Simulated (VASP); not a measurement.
# Band-edge properties of TlBr, part 3 of 7

Wanted: where the band edges of TlBr lie, how heavy the carriers are and how strain moves the gap. The start is a computed cell from the Materials Project.

VASP 6.6.1, plane waves and PAW; the level of theory is named at each step.

Still holding for the runs below: LASPH is switched on together with spin-orbit coupling, so the change from the scalar run holds both.

So far, least gap on mesh and path (eV): step 3 (bands on a dense mesh, LDA) 1.93; step 5 (bands with spin-orbit coupling, LDA, spin-orbit coupling) 1.75.

## Step 6: Effective masses with spin-orbit coupling

Level of this step: LDA, spin-orbit coupling; plane waves and PAW (Tl_d, Br) (VASP).

The masses are taken again with the coupling, at the edges of the step before.

The input, INCAR:

```
SYSTEM = TlBr
PREC = Accurate
ENCUT = 400
EDIFF = 1E-08
NELM = 100
ISMEAR = 0
SIGMA = 0.02
LREAL = .FALSE.
ALGO = Normal
GGA = CA
LNONCOLLINEAR = .TRUE.
MAGMOM = 0 0 0 0 0 0
NBANDS = 32
GGA_COMPAT = .FALSE.
LASPH = .TRUE.
LSORBIT = .TRUE.
LORBIT = 11
LWAVE = .FALSE.
LCHARG = .FALSE.
KPAR = 4
```

The input, POSCAR:

```
TlBr
1.0
    0.0000000000      3.3420420000      3.3420420000
    3.3420420000      0.0000000000      3.3420420000
    3.3420420000      3.3420420000      0.0000000000
Tl Br
1 1
Direct
    0.0000000000      0.0000000000      0.0000000000
    0.5000000000      0.5000000000      0.5000000000
```

The input, KPOINTS:

```
Automatic mesh
0
Gamma
8 8 8
0 0 0
```

The input, KPOINTS_OPT:

```
points round the band edges
26
Reciprocal
  0.5000000000   0.0000000000   0.0000000000 1
  0.5000000000   0.0000000000   0.0000000000 1
  0.5000000000  -0.0042552200  -0.0042552200 1
  0.5000000000   0.0042552200   0.0042552200 1
  0.4957447800   0.0000000000  -0.0042552200 1
  0.5042552200   0.0000000000   0.0042552200 1
  0.4957447800  -0.0042552200   0.0000000000 1
  0.5042552200   0.0042552200   0.0000000000 1
  0.5000000000  -0.0159570751  -0.0159570751 1
  0.5000000000   0.0159570751   0.0159570751 1
  0.4840429249   0.0000000000  -0.0159570751 1
  0.5159570751   0.0000000000   0.0159570751 1
  0.4840429249  -0.0159570751   0.0000000000 1
  0.5159570751   0.0159570751   0.0000000000 1
  0.5000000000  -0.0042552200  -0.0042552200 1
  0.5000000000   0.0042552200   0.0042552200 1
  0.4957447800   0.0000000000  -0.0042552200 1
  0.5042552200   0.0000000000   0.0042552200 1
  0.4957447800  -0.0042552200   0.0000000000 1
  0.5042552200   0.0042552200   0.0000000000 1
  0.5000000000  -0.0159570751  -0.0159570751 1
  0.5000000000   0.0159570751   0.0159570751 1
  0.4840429249   0.0000000000  -0.0159570751 1
  0.5159570751   0.0000000000   0.0159570751 1
  0.4840429249  -0.0159570751   0.0000000000 1
  0.5159570751   0.0159570751   0.0000000000 1
```

The projector-augmented-wave data sets are Tl_d and Br (LDA family, release 64).

On the command line:

```console
mpirun -np 4 vasp_ncl
```

The log of the run:

```text
[... set-up lines as in an earlier step ...]
 entering main loop
       N       E                     dE             d eps       ncg     rms          rms(c)
[... 11 cycles as in an earlier step ...]
DAV:  12    -0.667762243568E+01   -0.43970E-06   -0.61840E-06  2160   0.120E-02    0.431E-03
DAV:  13    -0.667762240806E+01    0.27621E-07   -0.81030E-07  2184   0.576E-03    0.283E-03
DAV:  14    -0.667762225078E+01    0.15728E-06   -0.45787E-07  2136   0.406E-03    0.113E-03
DAV:  15    -0.667762226477E+01   -0.13988E-07   -0.87309E-08  2144   0.142E-03    0.521E-04
DAV:  16    -0.667762226459E+01    0.17735E-09   -0.18410E-09  1376   0.307E-04
   1 F= -.66776223E+01 E0= -.66776223E+01  d E =-.538952E-21  mag=    -0.0000     0.0000     0.0000
 Start KPOINTS_OPT (optional k-point list driver)
k-point batch [1-26\26]
       N       E                     dE             ncg
DAV:   1    -0.500558701382E+03   -0.11292E+05     1728
DAV:   2    -0.296810256597E+04   -0.24675E+04     1912
DAV:   3    -0.310903660657E+04   -0.14093E+03     2016
DAV:   4    -0.311027948405E+04   -0.12429E+01     1984
DAV:   5    -0.311029574589E+04   -0.16262E-01     2024
DAV:   6    -0.311029609967E+04   -0.35378E-03     1968
DAV:   7    -0.311029611206E+04   -0.12387E-04     2064
DAV:   8    -0.311029611255E+04   -0.49199E-06     1968
DAV:   9    -0.311029611257E+04   -0.20518E-07     1608
DAV:  10    -0.311029611258E+04   -0.23138E-08     1400
```

It took 64 s on 4 MPI ranks of AMD EPYC 7R43, shared host; peak memory 1.2 GiB.

Parts of OUTCAR (step 6):

```text
   NELECT =      20.0000    total number of electrons

 E-fermi :   1.2543

 k-point     1 :       0.0000    0.0000    0.0000
  band No.  band energies     occupation
    ...
     16      -0.8645      1.00000
     17      -0.3307      1.00000
     18      -0.3307      1.00000
     19      -0.3307      1.00000
     20      -0.3307      1.00000
     21       5.8442      0.00000
     22       5.8442      0.00000
     23       7.7111      0.00000
     24       7.7111      0.00000
     25       7.7111      0.00000
    ...

  Total       -1.1695705     -1.1695705     -1.1695705      0.0000000      0.0000000      0.0000000
  in kB      -25.0998591    -25.0998591    -25.0998591      0.0000000      0.0000000      0.0000000
  external PRESSURE =     -25.0998591 kB  Pullay stress =       0.0000000 kB

 POSITION                                       TOTAL-FORCE (eV/Angst)
 -----------------------------------------------------------------------------------
      0.00000      0.00000      0.00000         0.000000      0.000000      0.000000
      3.34204      3.34204      3.34204        -0.000000     -0.000000     -0.000000
 -----------------------------------------------------------------------------------
    total drift:                               -0.000000     -0.000000     -0.000000

  FREE ENERGIE OF THE ION-ELECTRON SYSTEM (eV)
  ---------------------------------------------------
  free  energy   TOTEN  =        -6.6776222646 eV

  energy  without entropy=       -6.6776222646  energy(sigma->0) =       -6.67762226

 Spin-Orbit-Coupling matrix elements
 Ion:    1  E_soc:     -0.3944092
 Ion:    2  E_soc:     -0.0652048

 magnetization (x)
# of ion       s       p       d       tot
------------------------------------------
    1       -0.000  -0.000   0.000  -0.000
    2        0.000   0.000   0.000   0.000
--------------------------------------------------
tot         -0.000  -0.000   0.000  -0.000

 magnetization (y)
# of ion       s       p       d       tot
------------------------------------------
    1       -0.000  -0.000   0.000  -0.000
    2        0.000   0.000  -0.000   0.000
--------------------------------------------------
tot         -0.000  -0.000  -0.000  -0.000

 magnetization (z)
# of ion       s       p       d       tot
------------------------------------------
    1        0.000   0.000   0.000   0.000
    2        0.000   0.000   0.000   0.000
--------------------------------------------------
tot          0.000   0.000   0.000   0.000

[... 9 parts as in an earlier step ...]

[... 8 further parts left out ...]
```

This step gave:

```
SCF cycles   : 16
Fermi energy : 1.254 eV
pressure     : -2.510 GPa
```

The spin moment in the PAW sphere vanishes on all atoms.

On-site spin-orbit energy by atom:

```
atom  on-site spin-orbit energy (eV)
 Tl1                          -0.394
 Br2                          -0.065
```

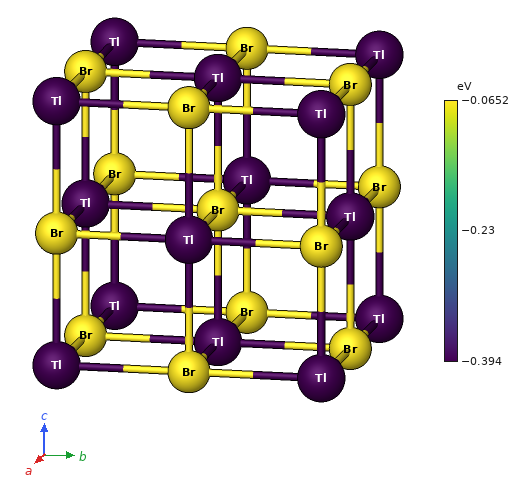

Atoms coloured by on-site spin-orbit energy. Some periodic images of atoms are drawn too.

Central differences; holes have negative curvature. Effective masses along the Cartesian axes:

```
edge  band from the gap  direction  step (Å⁻¹)  mass (electron masses)
 VBM                 -1          x       0.008                 -0.3817
 VBM                 -2          x       0.008                 -0.3817
 VBM                 -1          y       0.008                 -0.3817
 VBM                 -2          y       0.008                 -0.3817
 VBM                 -1          z       0.008                 -0.3817
 VBM                 -2          z       0.008                 -0.3817
 VBM                 -1          x        0.03                 -0.3831
 VBM                 -2          x        0.03                 -0.3831
 VBM                 -1          y        0.03                 -0.3831
 VBM                 -2          y        0.03                 -0.3831
 VBM                 -1          z        0.03                 -0.3831
 VBM                 -2          z        0.03                 -0.3831
 CBM                  1          x       0.008                  0.2973
 CBM                  2          x       0.008                  0.2973
 CBM                  1          y       0.008                  0.2973
 CBM                  2          y       0.008                  0.2973
 CBM                  1          z       0.008                  0.2973
 CBM                  2          z       0.008                  0.2973
 CBM                  1          x        0.03                  0.3005
 CBM                  2          x        0.03                  0.3005
 CBM                  1          y        0.03                  0.3005
 CBM                  2          y        0.03                  0.3005
 CBM                  1          z        0.03                  0.3005
 CBM                  2          z        0.03                  0.3005
```

[end of part 3 of 7]

[Lines on the potential files, build, host, timing and source positions are cut from VASP's logs without a mark.]

[Logs are printed without paths, hosts, clocks, repeated set-up lines and the standing remarks that a program may print on its own settings, such as how far it seeks lower states.]

[Hosts, paths, dates, database ids (printed as entryN), source tags and the programs' standing remarks are cut or masked in the printed files.]

[In band tables of VASP the shares of atoms and orbitals are scaled to a sum of 1 inside the atoms' spheres.]
